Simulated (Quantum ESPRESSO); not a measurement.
**GdIn: energy against a fixed spin moment**

Wanted: E(M) for GdIn from a parallel start.

Program: Quantum ESPRESSO 7.5. Level of theory: PBE with U = 4.8 eV on Gd f (atomic projectors); plane waves with SSSP 1.3 efficiency PBE potentials, no spin-orbit coupling. Results are calculated unless marked as measured.

## 1. The structure

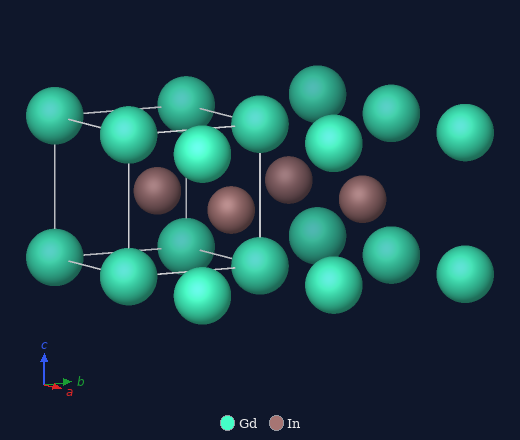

The starting structure, seen from a free direction (gadolinium teal, indium brown). 2×2×1 cells are drawn. Some periodic images of atoms are drawn too.

The cell comes from the Crystallography Open Database.

## 2. No moment imposed

Input file pw.in:

```
&CONTROL
  calculation = 'scf'
  prefix = 'pwscf'
  outdir = './tmp'
  pseudo_dir = './pseudo'
  disk_io = 'nowf'
/
&SYSTEM
  ibrav = 0
  celldm(1) = 8
  nat = 2
  ntyp = 2
  ecutwfc = 50
  ecutrho = 400
  nbnd = 26
  occupations = 'smearing'
  smearing = 'fd'
  degauss = 0.00367493
  nspin = 2
  starting_magnetization(1) = 0.3889
  starting_magnetization(2) = 0
/
&ELECTRONS
  conv_thr = 4d-09
  electron_maxstep = 150
  mixing_beta = 0.3
/
ATOMIC_SPECIES
Gd    157.2500 Gd.paw.z_18.atompaw.wentzcovitch.v1.2.upf
In    114.8180 In.pbe-dn-rrkjus_psl.0.2.2.UPF
CELL_PARAMETERS alat
   0.9047063821646    0.0000000000000    0.0000000000000
   0.0000000000000    0.9047063821646    0.0000000000000
   0.0000000000000    0.0000000000000    0.8598253867047
ATOMIC_POSITIONS crystal
Gd      0.0000000000    0.0000000000    0.0000000000
In      0.5000000000    0.5000000000    0.5000000000
K_POINTS automatic
8 8 8 0 0 0
HUBBARD {atomic}
U Gd-4f 4.8000
```

Run with:

```console
> OMP_NUM_THREADS=1 mpirun -n 2 pw.x -nk 2 -in pw.in > pw.out
```

The program printed:

```text
Program PWSCF v.7.5 starts

     file Gd.paw.z_18.atompaw.wentzcovitch.v1.2.upf: wavefunction(s)  6S 0P 5D 0D 4F 0F renormalized
     file In.pbe-dn-rrkjus_psl.0.2.2.UPF: wavefunction(s)  5S renormalized
     Message from routine setup:
     using ibrav=0 with symmetry is DISCOURAGED, use correct ibrav instead

     K-points division:     npool     =       2
     Subspace diagonalization in iterative solution of the eigenvalue problem:

     G-vector sticks info
     --------------------
     sticks:   dense  smooth     PW     G-vecs:    dense   smooth      PW
     Sum        1669     845    253                48623    17211    2941

     Using Slab Decomposition

     bravais-lattice index     =            0
     lattice parameter (alat)  =       8.0000  a.u.
     unit-cell volume          =     360.3259 (a.u.)^3
     number of atoms/cell      =            2
     number of atomic types    =            2
     number of electrons       =        31.00
     number of Kohn-Sham states=           26
     kinetic-energy cutoff     =      50.0000  Ry
     charge density cutoff     =     400.0000  Ry
     scf convergence threshold =      4.0E-09
     mixing beta               =       0.3000
     number of iterations used =            8  plain     mixing
     Exchange-correlation= PBE
                           (   1   4   3   4   0   0   0)
     Hubbard projectors: atomic
     Hubbard parameters of DFT+U (Dudarev formulation) in eV:
     U(Gd-4f) =  4.8000

     Internal variables: lda_plus_u =T, lda_plus_u_kind = 0

     Internal variables: orbital_resolved =F, hub_pot_fix =F, apply_U = F

     celldm(1)=   8.000000  celldm(2)=   0.000000  celldm(3)=   0.000000
     celldm(4)=   0.000000  celldm(5)=   0.000000  celldm(6)=   0.000000

     crystal axes: (cart. coord. in units of alat)
               a(1) = (   0.904706   0.000000   0.000000 )
               a(2) = (   0.000000   0.904706   0.000000 )
               a(3) = (   0.000000   0.000000   0.859825 )

     reciprocal axes: (cart. coord. in units 2 pi/alat)
               b(1) = (  1.105331  0.000000  0.000000 )
               b(2) = (  0.000000  1.105331  0.000000 )
               b(3) = (  0.000000  0.000000  1.163027 )

     PseudoPot. # 1 for Gd read from file:
     Gd.paw.z_18.atompaw.wentzcovitch.v1.2.upf
     Pseudo is Projector augmented-wave + core cor, Zval = 18.0
     Generated using ATOMPAW code
     Shape of augmentation charge: BESSEL
     Using radial grid of 1110 points,  8 beta functions with:
                l(1) =   0
                l(2) =   0
                l(3) =   1
                l(4) =   1
                l(5) =   2
                l(6) =   2
                l(7) =   3
                l(8) =   3
     Q(r) pseudized with 0 coefficients

     PseudoPot. # 2 for In read from file:
     In.pbe-dn-rrkjus_psl.0.2.2.UPF
     Pseudo is Ultrasoft + core correction, Zval = 13.0
     Generated using "atomic" code by A. Dal Corso  v.5.0.99 svn rev. 10869
     Using radial grid of 1241 points,  6 beta functions with:
                l(1) =   0
                l(2) =   0
                l(3) =   1
                l(4) =   1
                l(5) =   2
                l(6) =   2
     Q(r) pseudized with 0 coefficients

     atomic species   valence    mass     pseudopotential
     Gd               18.00   157.25000     Gd( 1.00)
     In               13.00   114.81800     In( 1.00)

     Starting magnetic structure
     atomic species   magnetization
     Gd              0.389
     In              0.000

     16 Sym. Ops., with inversion, found

   Cartesian axes

     site n.     atom                  positions (alat units)
         1        Gd     tau(   1) = (   0.0000000   0.0000000   0.0000000  )
         2        In     tau(   2) = (   0.4523532   0.4523532   0.4299127  )

     number of k points=    75  Fermi-Dirac smearing, width (Ry)=  0.0037
                       cart. coord. in units 2pi/alat
        k(    1) = (   0.0000000   0.0000000   0.0000000), wk =   0.0019531
        k(    2) = (   0.0000000   0.0000000   0.1453784), wk =   0.0039062
        k(    3) = (   0.0000000   0.0000000   0.2907567), wk =   0.0039062
        k(    4) = (   0.0000000   0.0000000   0.4361351), wk =   0.0039062
        k(    5) = (   0.0000000   0.0000000  -0.5815134), wk =   0.0019531
        [... 70 further k-points ...]

     Dense  grid:    48623 G-vectors     FFT dimensions: (  48,  48,  45)

     Smooth grid:    17211 G-vectors     FFT dimensions: (  36,  36,  32)

     Generating pointlists ...
     new r_m :   0.3179 (alat units)  2.5435 (a.u.) for type    1
     new r_m :   0.3179 (alat units)  2.5435 (a.u.) for type    2

     Initial potential from superposition of free atoms

     starting charge      30.9911, renormalised to      31.0000

     STARTING HUBBARD OCCUPATIONS:

     =================== HUBBARD OCCUPATIONS ===================
     ------------------------ ATOM    1 ------------------------
     Tr[ns(  1)] (up, down, total) =   7.00000  0.00000  7.00000
     Atomic magnetic moment for atom   1 =   7.00000
     [... lines left out ...]
     Number of occupied Hubbard levels =    7.0000

     Atomic wfc used for Hubbard projectors are NOT orthogonalized

     Starting wfcs are   41 randomized atomic wfcs
     Checking if some PAW data can be deallocated...

     Self-consistent Calculation

     iteration #  1     ecut=    50.00 Ry     beta= 0.30
     Davidson diagonalization with overlap
     ethr =  1.00E-02,  avg # of iterations =  3.9

     =================== HUBBARD OCCUPATIONS ===================
     ------------------------ ATOM    1 ------------------------
     Tr[ns(  1)] (up, down, total) =   7.00911  0.04022  7.04933
     Atomic magnetic moment for atom   1 =   6.96889
     [... lines left out ...]
     Number of occupied Hubbard levels =    7.0493

     Threshold (ethr) on eigenvalues was too large:
     Diagonalizing with lowered threshold

     Davidson diagonalization with overlap
     ethr =  8.12E-04,  avg # of iterations =  1.9

     total energy              =    -828.77658643 Ry
     estimated scf accuracy    <       0.25465336 Ry

     total magnetization       =     7.84 Bohr mag/cell
     absolute magnetization    =     7.88 Bohr mag/cell

     iteration #  2     ecut=    50.00 Ry     beta= 0.30
     Davidson diagonalization with overlap
     ethr =  8.21E-04,  avg # of iterations =  1.8

     total energy              =    -828.89363951 Ry
     estimated scf accuracy    <       0.12648480 Ry

     total magnetization       =     7.72 Bohr mag/cell
     absolute magnetization    =     7.78 Bohr mag/cell

     iteration #  3     ecut=    50.00 Ry     beta= 0.30
     Davidson diagonalization with overlap
     ethr =  4.08E-04,  avg # of iterations =  1.9

     total energy              =    -828.90232288 Ry
     estimated scf accuracy    <       0.00397938 Ry

     total magnetization       =     7.51 Bohr mag/cell
     absolute magnetization    =     7.60 Bohr mag/cell

     [... further iterations left out ...]

     iteration # 11     ecut=    50.00 Ry     beta= 0.30
     Davidson diagonalization with overlap
     ethr =  1.74E-10,  avg # of iterations =  4.5

     total energy              =    -828.90445503 Ry
     estimated scf accuracy    <       0.00000002 Ry

     total magnetization       =     7.34 Bohr mag/cell
     absolute magnetization    =     7.44 Bohr mag/cell

     iteration # 12     ecut=    50.00 Ry     beta= 0.30
     Davidson diagonalization with overlap
     ethr =  5.86E-11,  avg # of iterations =  4.2

     total energy              =    -828.90445510 Ry
     estimated scf accuracy    <          9.1E-09 Ry

     total magnetization       =     7.34 Bohr mag/cell
     absolute magnetization    =     7.44 Bohr mag/cell

     iteration # 13     ecut=    50.00 Ry     beta= 0.30
     Davidson diagonalization with overlap
     ethr =  2.93E-11,  avg # of iterations =  3.4

     total energy              =    -828.90445512 Ry
     estimated scf accuracy    <          5.9E-09 Ry

     total magnetization       =     7.34 Bohr mag/cell
     absolute magnetization    =     7.44 Bohr mag/cell

     iteration # 14     ecut=    50.00 Ry     beta= 0.30
     Davidson diagonalization with overlap
     ethr =  1.90E-11,  avg # of iterations =  2.7

     Magnetic moment per site  (integrated on atomic sphere of radius R)
     atom   1 (R=0.318)  charge= 15.9896  magn=  7.2141
     atom   2 (R=0.318)  charge= 11.9090  magn= -0.0414

     End of self-consistent calculation

     =================== HUBBARD OCCUPATIONS ===================
     ------------------------ ATOM    1 ------------------------
     Tr[ns(  1)] (up, down, total) =   7.01071  0.02407  7.03478
     Atomic magnetic moment for atom   1 =   6.98664
     [... lines left out ...]
     Number of occupied Hubbard levels =    7.0348

     Number of k-points >= 100: set verbosity='high' to print the bands.

     the Fermi energy is    12.8890 ev

!    total energy              =    -828.90445513 Ry
     estimated scf accuracy    <          6.1E-10 Ry
     smearing contrib. (-TS)   =      -0.00089400 Ry
     internal energy E=F+TS    =    -828.90356113 Ry

     The total energy is F=E-TS. E is the sum of the following terms:
     one-electron contribution =    -135.41312070 Ry
     hartree contribution      =      92.68861747 Ry
     xc contribution           =     -71.31140614 Ry
     ewald contribution        =    -249.28965577 Ry
     Hubbard energy            =       0.00233636 Ry
     one-center paw contrib.   =    -465.58033234 Ry

     total magnetization       =     7.34 Bohr mag/cell
     absolute magnetization    =     7.44 Bohr mag/cell

     convergence has been achieved in  14 iterations

=------------------------------------------------------------------------------=
   JOB DONE.
=------------------------------------------------------------------------------=
```

It took 1.9 min on 2 MPI ranks of Arm Neoverse V2, shared host; peak memory 0.75 GiB.

Spin moment in the atom's sphere by atom:

```
atom  spin moment in the atom's sphere (μB)
 Gd1                                   7.21
 In2                                  -0.04
```

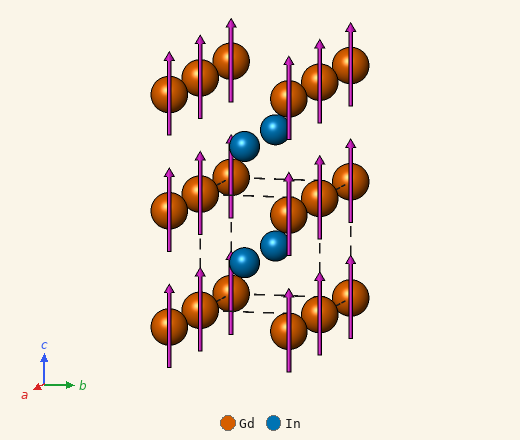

Spin moment in the atom's sphere as arrows, the longest 7.21 μB. Up and down stand for the sign. Arrows give size and sign along the axis of quantisation, drawn up and down the page. 2×1×2 cells are drawn. Some periodic images of atoms are drawn too.

Numbers from this step:

- smearing term TS: 0.01216 eV
- magnetization: 7.337 μB
- absolute magnetization: 7.444 μB
- final state: ferromagnetic

## 3. Moment fixed at 0 μB

The two spin channels are filled to separate Fermi energies, so that the total moment meets the target. Half of the up one less the down one is the slope dE/dM.

pw.in, as its differences from that of step 2:

```diff
@@ -14,3 +14,3 @@
   ecutrho = 400
-  nbnd = 26
+  nbnd = 28
   occupations = 'smearing'
@@ -19,4 +19,5 @@
   nspin = 2
-  starting_magnetization(1) = 0.3889
+  starting_magnetization(1) = 0.0194
   starting_magnetization(2) = 0
+  tot_magnetization = 0
 /
```

The program printed:

```text
     [... lines left out ...]
Program PWSCF v.7.5 starts
     [... lines left out ...]
     number of atoms/cell      =            2
     [... lines left out ...]
     number of electrons       =        31.00 (up:  15.50, down:  15.50)
     number of Kohn-Sham states=           28
     kinetic-energy cutoff     =      50.0000  Ry
     charge density cutoff     =     400.0000  Ry
     scf convergence threshold =      4.0E-09
     [... lines left out ...]
     16 Sym. Ops., with inversion, found
     [... lines left out ...]
     number of k points=    75  Fermi-Dirac smearing, width (Ry)=  0.0037
     [... lines left out ...]
     iteration #100     ecut=    50.00 Ry     beta= 0.30
     [... lines left out ...]
[key lines of the parts left out:]
total energy              =    -828.24950357 Ry
total magnetization       =     0.00 Bohr mag/cell
```

Elapsed: 11 min, on 2 MPI ranks; peak memory 0.76 GiB.

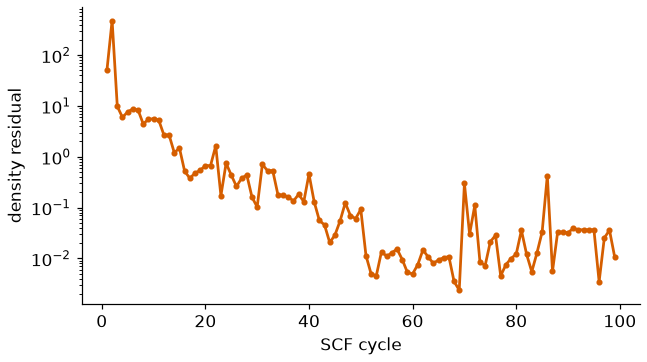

Residual by cycle in this run.

The run was cut off at its time limit.

After 99 cycles the residual stands at 0.011.

## 4. Moment fixed at 1.651 μB

pw.in, as its differences from that of step 3:

```diff
@@ -19,5 +19,5 @@
   nspin = 2
-  starting_magnetization(1) = 0.0194
+  starting_magnetization(1) = 0.0917
   starting_magnetization(2) = 0
-  tot_magnetization = 0
+  tot_magnetization = 1.651
 /
```

The program printed:

```text
     [... lines left out ...]
Program PWSCF v.7.5 starts
     [... lines left out ...]
     number of atoms/cell      =            2
     [... lines left out ...]
     number of electrons       =        31.00 (up:  16.33, down:  14.67)
     number of Kohn-Sham states=           28
     kinetic-energy cutoff     =      50.0000  Ry
     charge density cutoff     =     400.0000  Ry
     scf convergence threshold =      4.0E-09
     [... lines left out ...]
     16 Sym. Ops., with inversion, found
     [... lines left out ...]
     number of k points=    75  Fermi-Dirac smearing, width (Ry)=  0.0037
     [... lines left out ...]
     iteration # 83     ecut=    50.00 Ry     beta= 0.30
     [... lines left out ...]
[key lines of the parts left out:]
total energy              =    -828.38485197 Ry
total magnetization       =     1.65 Bohr mag/cell
```

The job ended after 9.9 min (2 MPI ranks; peak memory 0.76 GiB).

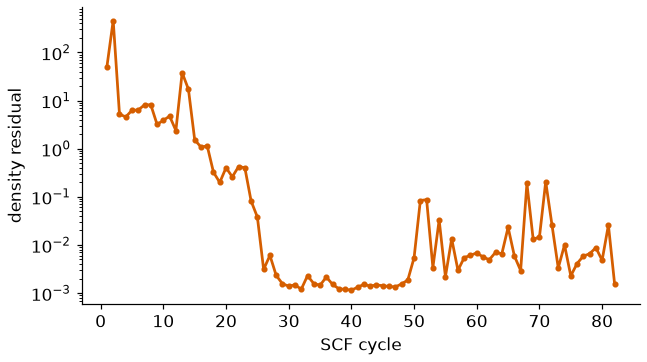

Residual by cycle in this run.

The run was cut off at its time limit.

After 82 cycles the residual stands at 0.0015.

## 5. Moment fixed at 3.301 μB

pw.in, as its differences from that of step 4:

```diff
@@ -14,3 +14,3 @@
   ecutrho = 400
-  nbnd = 28
+  nbnd = 29
   occupations = 'smearing'
@@ -19,5 +19,5 @@
   nspin = 2
-  starting_magnetization(1) = 0.0917
+  starting_magnetization(1) = 0.1834
   starting_magnetization(2) = 0
-  tot_magnetization = 1.651
+  tot_magnetization = 3.301
 /
```

The program printed:

```text
     [... lines left out ...]
Program PWSCF v.7.5 starts
     [... lines left out ...]
     number of atoms/cell      =            2
     [... lines left out ...]
     number of electrons       =        31.00 (up:  17.15, down:  13.85)
     number of Kohn-Sham states=           29
     kinetic-energy cutoff     =      50.0000  Ry
     charge density cutoff     =     400.0000  Ry
     scf convergence threshold =      4.0E-09
     [... lines left out ...]
     16 Sym. Ops., with inversion, found
     [... lines left out ...]
     number of k points=    75  Fermi-Dirac smearing, width (Ry)=  0.0037
     [... lines left out ...]
     iteration # 17     ecut=    50.00 Ry     beta= 0.30
     [... lines left out ...]
     Magnetic moment per site  (integrated on atomic sphere of radius R)
     atom   1 (R=0.318)  charge= 16.1143  magn=  5.8264
     atom   2 (R=0.318)  charge= 11.8822  magn= -0.8260
     [... lines left out ...]
     Tr[ns(  1)] (up, down, total) =   7.00977  0.09350  7.10327
     [... lines left out ...]
     the spin up/dw Fermi energies are    10.9178   14.4068 ev
!    total energy              =    -828.64616387 Ry
     estimated scf accuracy    <          2.4E-09 Ry
     smearing contrib. (-TS)   =      -0.00065147 Ry
     [... lines left out ...]
     total magnetization       =     3.30 Bohr mag/cell
     absolute magnetization    =     9.46 Bohr mag/cell
     convergence has been achieved in  17 iterations
```

Wall time 2.1 min (2 MPI ranks); peak memory 0.76 GiB; 4.1 min of CPU time.

Read from the output:

- magnetization: 3.301 μB
- absolute magnetization: 9.458 μB
- half the difference of the two Fermi energies: -1744 meV
- largest moment: 5.826 μB

## 6. E(M)

The runs not shown differ in the target, the start and the number of states alone. The point at 7.34 μB is the free run, entered with slope zero.

Energy over the lowest against total spin moment:

```
total spin moment (μB a cell)  energy over the lowest (meV a cell)
                         3.30                                 3514
                         4.95                                 1327
                         6.60                                  175
                         7.34                                    0
                         8.25                                  190
                         9.90                                 1446
```

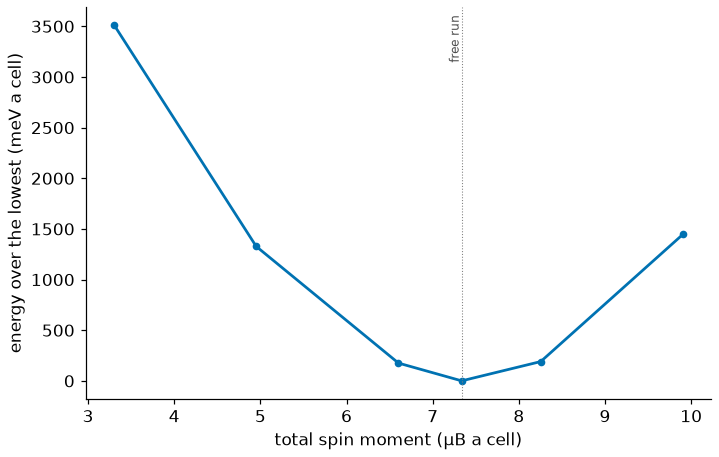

Energy over the lowest against total spin moment.

dE/dM against total spin moment:

```
total spin moment (μB a cell)  dE/dM (meV/μB)
                         3.30           -1744
                         4.95            -998
                         6.60            -462
                         7.34               0
                         8.25             400
                         9.90            1053
```

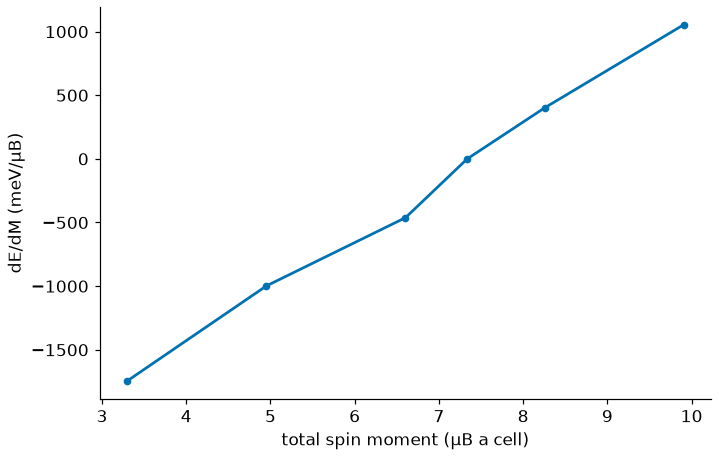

dE/dM against total spin moment.

Largest site moment against total spin moment:

```
total spin moment (μB a cell)  largest site moment (μB)
                         3.30                      5.83
                         4.95                      6.31
                         6.60                      6.88
                         7.34                      7.21
                         8.25                      7.54
                         9.90                      8.01
```

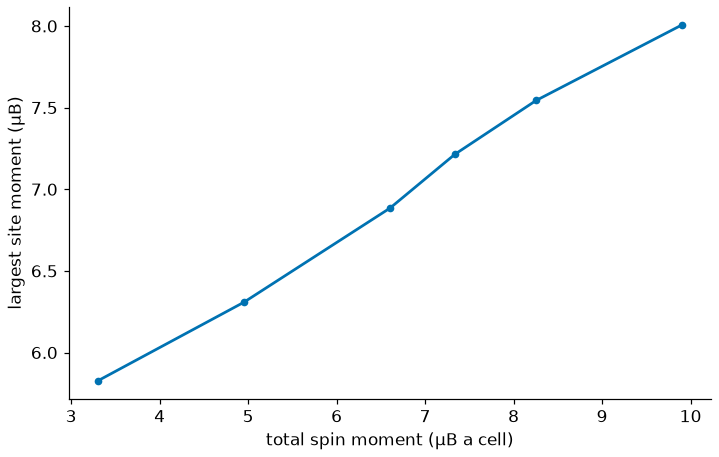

Largest site moment, plotted against total spin moment.

## 7. Results

| Item | Value |
| --- | --- |
| moment of the free run | 7.34 μB a cell |
| ΔE/ΔM² from the lowest point to 8.25 and to 6.60 μB | 226 and 326 meV/μB² |

What this shows: The points show one minimum alone. No converged point was had at 0 and 1.651 μB. The cell holds one seeded atom, so opposed orders, which may lie lower, cannot form in it. The 4f shell is half filled, so the spin-only picture is fair.

[Logs and program files are shortened in this print: banners, set-up blocks, solver, clock and traceback lines can be left out without a mark of their own.]

[Logs are printed without paths, hosts, clocks, repeated set-up lines and the standing remarks that a program may print on its own settings, such as how far it seeks lower states.]

[Hosts, paths, dates, database ids (printed as entryN), source tags and the programs' standing remarks are cut or masked in the printed files.]

[Where a cell is said to come from a database of computed structures, the database is the Materials Project.]
